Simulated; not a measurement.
# Ir: single-point calculation

Ir (2 atoms in the cell), computed with DFT, PBE, plane waves, PAW, no spin polarisation.

The structure derives from a Materials Project entry.

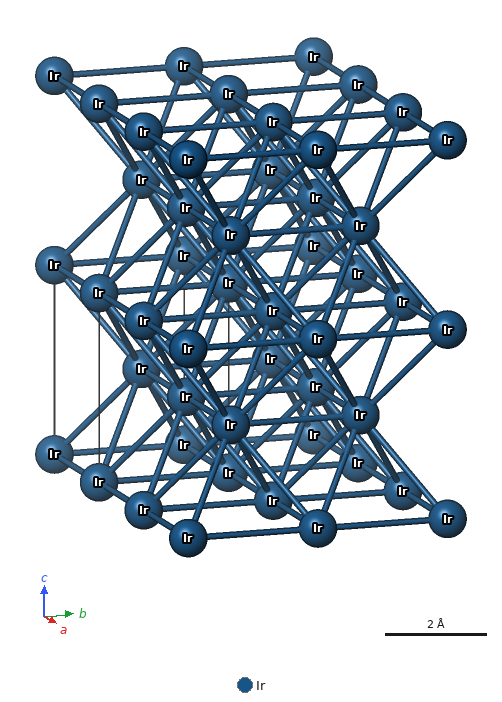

The input geometry (ball-and-stick view of the reduced cell, repeated 3 × 2 × 2, seen slightly off an axis). Near neighbours in the crystal (not all of them lie inside the picture): Ir has 12 Ir at 2.74 Å.

**Input**
```yaml
crystal:
  lattice:
    - [3.8679403904, 0.0, 0.0]
    - [0.0, 3.8679403904, 0.0]
    - [-1.9339701952, 0.0, 1.936058986]
  atoms:
    - { symbol: Ir, position: [0.0, 0.0, 0.0] }
    - { symbol: Ir, position: [0.5, 0.5, 0.0] }
basis:
  ecutwfc: 420
kpoints:
  mp_grid: { grid: [9, 9, 18] }
hamiltonian:
  xc: pbe
scf:
  occupations: { method: gaussian, width: 0.01 }
  lower_state_search: "off"
  initial_density: { chi_scale: 0.3 }
output:
  forces: true
  eigenvalues: true
  stress: true
```

Run as:
```bash
dft run input.yaml --threads 4 --pin off --max-ram 8192MiB --backend cpu --events-out ev --progress --plain --runs-dir out
```

**Output**
```
Engine: dft, aarch64-unknown-linux-gnu
Pseudopotentials: kind: paw
Pseudopotential: Ir, paw, valence charge 17, recommended cutoff 420 eV (normal), Ir.paw
Functional definition: PBE
  parameter kappa = 0.804
  parameter beta = 0.06672455060314922
  exchange = pbe_x(kappa = kappa, mu = beta*pi^2/3)
  correlation = pbe_c(beta = beta)
Crystal: 2 atoms, lattice volume = 28.965 Å³
Basis set: ecut = 420 eV, 569 PW (Γ), exchange–correlation on 54×54×40 points (8 copies of the dense FFT grid, shifted against one another)
Bands: 21, of which v1, the nominal top of the filled ones, is band 17 counted from 1 (16 counted from 0)
Symmetry: 16 space group operations
Space group: I4/mmm (ITA 139), of the structure as read, at distance tolerance 3.1e-5 Å
k-points: 250 of 1458
Non-local potential: Ir, projectors of the file, l = 0: 3, l = 1: 2, l = 2: 2, l = 3: 1
PAW form: soft (Blöchl's): semilocal exchange-correlation on the pseudo side does not see the compensation charge
PAW one-centre angular grid: Ir, 590 points (default); XC on 64 Gauss nodes
Initial density: superposition of atomic densities (chi_scale 0.3, normalization cell)
Initial wavefunctions: pseudopotential atomic-orbital guess
Functional: x = pbe(κ = 0.804, μ = 0.2195149727645171), c = pbe(β = 0.06672455060314922)
SCF iter   1: F=—  HF=-23870.781549 eV  |F-HF|=—  |Δ(HF+E_count)|=         —  Δρ=4.85e-2  dr2=4.93e-1  ethr=3.10e-3  ⟨swp⟩=4.6  Hψ=20232  notcnv=0
preconditioner: auto → none  [metal: Δε(μ)=0.002 eV  Ē_g=7.914 eV  σ=0.010 eV  W_gap=0.12  n_scr=6 (ndim 8)  ℏωp=29.3 eV  f_vac=0.000  D(μ)=6.78/eV (n_scr^D=128)  sad-step TF]
SCF iter   2: F=—  HF=-23870.672494 eV  |F-HF|=—  |Δ(HF+E_count)|=   1.09e-1  Δρ=2.77e-2  dr2=1.60e-1  ethr=1.45e-3  ⟨swp⟩=2.0  Hψ=8142  notcnv=0  defer=72
SCF iter   3: F=—  HF=-23870.624758 eV  |F-HF|=—  |Δ(HF+E_count)|=   4.77e-2  Δρ=1.70e-3  dr2=3.24e-4  ethr=4.70e-4  ⟨swp⟩=2.0  Hψ=8196  notcnv=0  defer=86
SCF iter   4: F=—  HF=-23870.624941 eV  |F-HF|=—  |Δ(HF+E_count)|=   1.83e-4  Δρ=7.01e-5  dr2=4.50e-7  ethr=9.52e-7  ⟨swp⟩=2.7  Hψ=9085  notcnv=0  defer=86
SCF iter   5: F=—  HF=-23870.624935 eV  |F-HF|=—  |Δ(HF+E_count)|=   6.11e-6  Δρ=1.18e-5  dr2=1.67e-8  ethr=1.32e-9  ⟨swp⟩=2.5  Hψ=8918  notcnv=0  defer=86
SCF iter   6: F=-23870.624935 eV  HF=-23870.624935 eV  |F-HF|=3.20e-10  |Δ(HF+E_count)|=   4.18e-9  Δρ=1.76e-6  dr2=5.07e-10  ethr=4.91e-11  ⟨swp⟩=3.4  Hψ=18044  notcnv=0
SCF 1 converged in 6 iterations: F = -23870.624935 eV  dr2 = 5.07e-10
  greatest PAW one-centre occupation: 1.000 electrons in one spin orbital (limit 2), on the Ir atom at site 1 (counted from 0), in its partial waves of l = 0
SCF converged after 6 iterations
Free energy (F): -23870.624935 eV
Harris-Foulkes:  -23870.624935 eV  (|F-HF|=3.20e-10)
Internal energy: -23870.624707 eV  (E = F + TS)
E sigma→0 (E₀):  -23870.624821 eV
Entropy (-TS):   -0.000227 eV (-0.114 meV/atom)
Fermi energy:    25.076613 eV
--- Per-component energies (eV) ---
  E_band       = -186.851472
  E_kinetic    = 1244.889264
  E_local      = -2180.893384  (includes V_loc(G=0)·N_el)
  E_nonlocal   = 145.012502
  E_hartree    = 833.767280
  E_xc         = -535.706753
  E_vxc        = -599.890322  (∫ρ·V_xc dr)
  E_paw        = -18446.638476  (= ΣΔE_a)
  E_vpaw       = -463.505197  (= ΣTr[D̂ρ^β])
  E_aug_tail   = 0.000107  (compensation charges beyond the density's cutoff)
  E_ewald      = -4931.055247
  E_smearing   = -0.000227  (= −TS)
  E_closure    = 0.000000  (closes the sum)
  Σ components = -23870.624935   (vs F -23870.624935, Δ=0.00e0)
--- Forces (eV/Å), atoms counted from 1 ---
  atom   1  Ir     0.00000000     0.00000000     0.00000000
  atom   2  Ir     0.00000000     0.00000000     0.00000000
  max |Σ_I F_I| component: 2.65e-29 eV/Å
--- Stress (GPa, compression-positive) ---
        0.342286       0.000000       0.000000
        0.000000       0.342287       0.000000
        0.000000       0.000000      -0.039614
  P = ⅓ Tr σ = 0.2150 GPa (2.150 kbar)
--- Band table (eV; the first three rows and the last of 250) ---
  k-point 0: bands = ["-67.7340", "-67.6554", "-24.9247", "-24.5104", "-24.5098", "-24.2402", "-24.2389", "-24.2389", "14.1978", "17.4173", "17.9779", "21.3125", "21.3261", "21.3261", "23.9074", "23.9258", "25.9085", "26.4955", "26.5092", "26.7588", "35.2988"]
  k-point 1: bands = ["-67.7316", "-67.6554", "-24.9125", "-24.5232", "-24.5105", "-24.2623", "-24.2471", "-24.2471", "14.3777", "17.5554", "18.0992", "21.1760", "21.4258", "21.4258", "23.7507", "23.9779", "24.9929", "25.6611", "26.5099", "28.3335", "34.6241"]
  k-point 2: bands = ["-67.7249", "-67.6554", "-24.8772", "-24.5599", "-24.5125", "-24.3255", "-24.2708", "-24.2708", "14.9016", "17.9442", "18.4606", "20.8025", "21.7229", "21.7229", "23.3210", "23.4773", "24.1303", "24.9860", "26.5114", "30.0528", "33.8089"]
  k-point 249: bands = ["-67.6824", "-67.6744", "-24.7647", "-24.7288", "-24.5484", "-24.4909", "-24.3501", "-24.3193", "18.3562", "18.9736", "20.1520", "20.1549", "20.5312", "21.0085", "22.6675", "22.9148", "23.3091", "23.8691", "26.9934", "27.8717", "36.3919"]
```

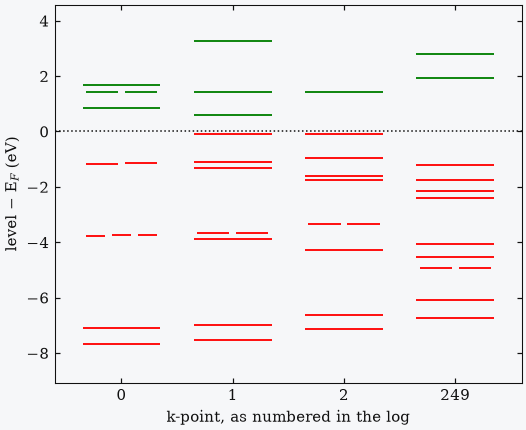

Kohn–Sham levels near the Fermi level (dotted) at the few k-points that the log prints; levels within 0.02 eV of each other stand side by side. The system is metallic on the full mesh.

**Summary**

- outcome: converged
- space group (tolerance 0.01 Å): Fm-3m (225)
- electrons treated: 34
- free energy: −23870.6249 eV
- Fermi energy: 25.077 eV
- gap on the k-point mesh: none (metallic)
- pressure: 0.21 GPa
- largest force (length of the vector): under 0.001 eV/Å
- hardware: 4 threads of Arm Neoverse V2, 128 GiB of memory available, shared host
- wall time: 2 s (CPU time 7.2 s)
- peak memory: 0.38 GiB

**Remarks**

Settings chosen away from the usual ones: scf.lower_state_search set to off; scf.initial_density.chi_scale set to 0.3; scf.occupations.width set to 0.01 (from 0.1). Spin–orbit coupling is left out, which matters for Ir.
